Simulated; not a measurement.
System: GdAg, space group Pm-3m.

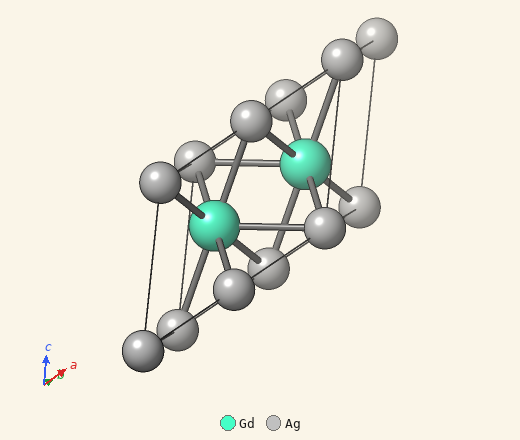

The structure (gadolinium teal, silver light grey). Bonds to atoms that aren't drawn are left out. Some periodic images of atoms are drawn too.

Symmetry: Pm-3m, No. 221, cubic system. Conventional cell: a = 3.653 Å, b = 3.653 Å, c = 3.653 Å, α = 90.00°, β = 90.00°, γ = 90.00°. Nearest to Gd lie 8 Ag at 3.16 Å. Nearest to Ag lie 8 Gd at 3.16 Å. Farther neighbours are not listed.

```
Gd Ag
1.0
     7.30600    0.00000    0.00000
     3.65300    3.65300    0.00000
     3.65300    0.00000    3.65300
Gd Ag
2 2
Direct
  0.75000 0.50000 0.50000
  0.25000 0.50000 0.50000
  0.00000 0.00000 0.00000
  0.50000 0.00000 0.00000
```

Computed with an electronic-structure code: LDA; plane-wave spin-polarised DFT, collinear, default PAW files, self-consistent single point. Run with cutoff 420 eV, 5×10×10 k-mesh, Fermi-Dirac occupations, smearing width 0.1 eV, initial order antiferro q=(1/2,1/2,1/2) +-, supercell matrix ([2, 0, 0], [1, 1, 0], [1, 0, 1]), start orbitals atoms, starting moments 7 -7 0 0 μB. Functional: LDA. The cell is a database entry; whether it is the phase that this substance takes at low temperature was not checked, so the results belong to this structure alone. Without a U the 4f levels lie too near the Fermi level, which distorts moments, couplings and any orbital moment. The 4f shell is half filled, so it carries no orbital moment to first order.

In doubt: warnings of the run leave room for a lower electronic state, so energies may not be the lowest and differences between runs may mislead.

Q: Predict the site moment.

By Hund's rule a half-filled 4f shell holds seven parallel spins, so Gd carries about 7 μB. Opposed moments of equal size cancel, so the cell has no net moment. Symmetry leaves 2 kinds of site among the 4 atoms, and equivalent atoms carry values of equal size. Of the site moment by atom, the largest in size is 6.91 μB, on Gd1.

Site moment by atom:

| atom | site moment (μB) |
| --- | --- |
| Gd1 | 6.91 |
| Gd2 | -6.91 |
| Ag3 | 0.00 |
| Ag4 | 0.00 |

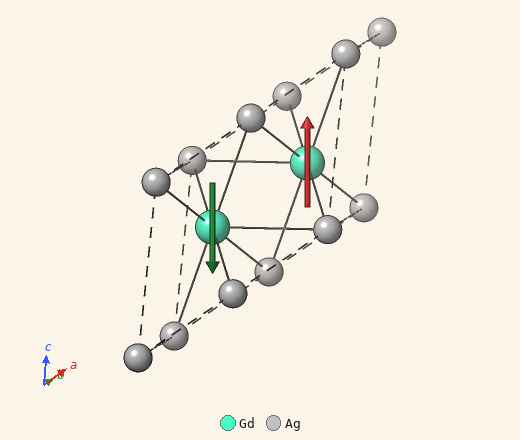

Site moment as arrows, the longest 6.91 μB. Up and down stand for the sign. Arrows give size and sign along the axis of quantisation, drawn up and down the page. The two directions have two colours.

Run time: 11 s on 2 threads of Arm Neoverse V1, shared host (SCF, LDA, spin-polarised, GdAg, 4 atoms, k-mesh 5×10×10, cutoff 420 eV).

[Logs and program files are shortened in this print: banners, set-up blocks, solver, clock and traceback lines can be left out without a mark of their own.]

[Logs are printed without paths, hosts, clocks, repeated set-up lines and the standing remarks that a program may print on its own settings, such as how far it seeks lower states.]

[Hosts, paths, dates, database ids (printed as entryN), source tags and the programs' standing remarks are cut or masked in the printed files.]

[Where a cell is said to come from a database of computed structures, the database is the Materials Project.]
